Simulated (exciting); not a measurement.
Consider CaF2 (Fluorite), space group Fm-3m.

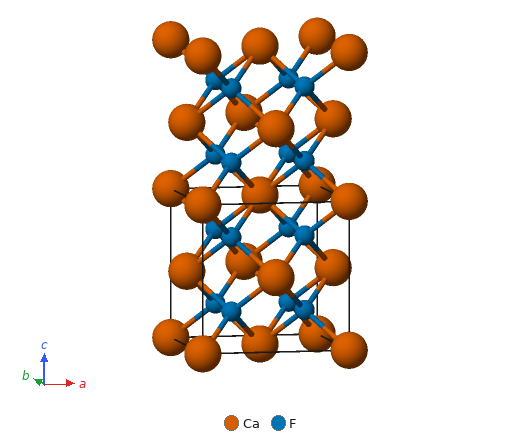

The structure (calcium orange, fluorine blue). 1×1×2 conventional cells are drawn. Some periodic images of atoms are drawn too.

```
Ca F
1.0
     0.00000    2.73100    2.73100
     2.73100    0.00000    2.73100
     2.73100    2.73100    0.00000
Ca F
1 2
Cartesian
  0.0000 0.0000 0.0000
  4.0965 4.0965 4.0965
  1.3655 1.3655 1.3655
```

Absorber: atom 2, with 4 Ca at 2.37 Å (tetrahedral, site symmetry -43m). Method: exciting, all-electron LAPW+lo, PBE, exchange and screened direct term (singlet BSE), 5×5×5 shifted k points, 22 conduction bands, |G+q| up to 3 bohr⁻¹, full RPA screening with nempty = 43, Lorentzian half width 0.45 eV.

**Question.** What does the F K spectrum look like, and is there a bound core exciton?

Bound core exciton? Yes on this mesh: the first bright state (over 5 % of the brightest) lies at -1.59 eV from the Kohn–Sham onset and at -1.79 eV from the lowest bare transition of its own mesh; weaker or dark states reach down to -1.78 eV. Maxima (height): -1.6 eV (1.00), 0.2 eV (0.89), 4.9 eV (0.46), 8.3 eV (0.29), 12.8 eV (0.22) and 15.3 eV (0.18).

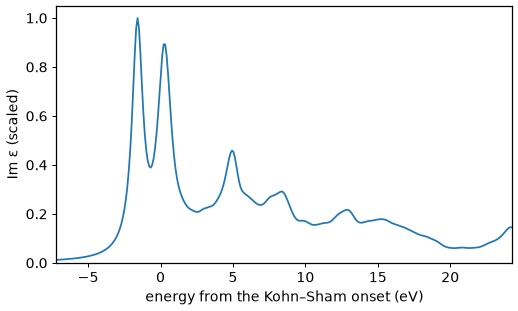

Energy from the Kohn–Sham onset, core level to the lowest empty state found on the meshes used; Im ε in relative units.

A mesh of 125 points doesn't converge binding energies. The kernel cutoff is low for a compact core orbital, so the effect of exchange is a lower bound. The zero comes from the unshifted 4×4×4 ground-state mesh; it is exact only where the band minimum lies on that mesh. The structure is a published determination, not relaxed.

Wall times in the study that this comes from, which may hold more runs than are used here (exciting, PBE, LAPW, CaF2, 3 atoms), all on 4 MPI ranks of Arm Neoverse V1, shared host:

| run | k-mesh | empty bands | runs | wall time |
| --- | --- | --- | --- | --- |
| SCF | 4×4×4 | – | 2 | 15 to 16 s each |
| core-level BSE | 5×5×5 | 22 | 1 | 15 min |

Each time is that of one step. Some steps read the files of earlier runs, which need not all be listed here.

[Banner, clock and machine lines of the logs are left out without a mark of their own.]

[Logs are printed without paths, hosts, clocks, repeated set-up lines and the standing remarks that a program may print on its own settings, such as how far it seeks lower states.]

[Hosts, paths, dates, database ids (printed as entryN), source tags and the programs' standing remarks are cut or masked in the printed files.]
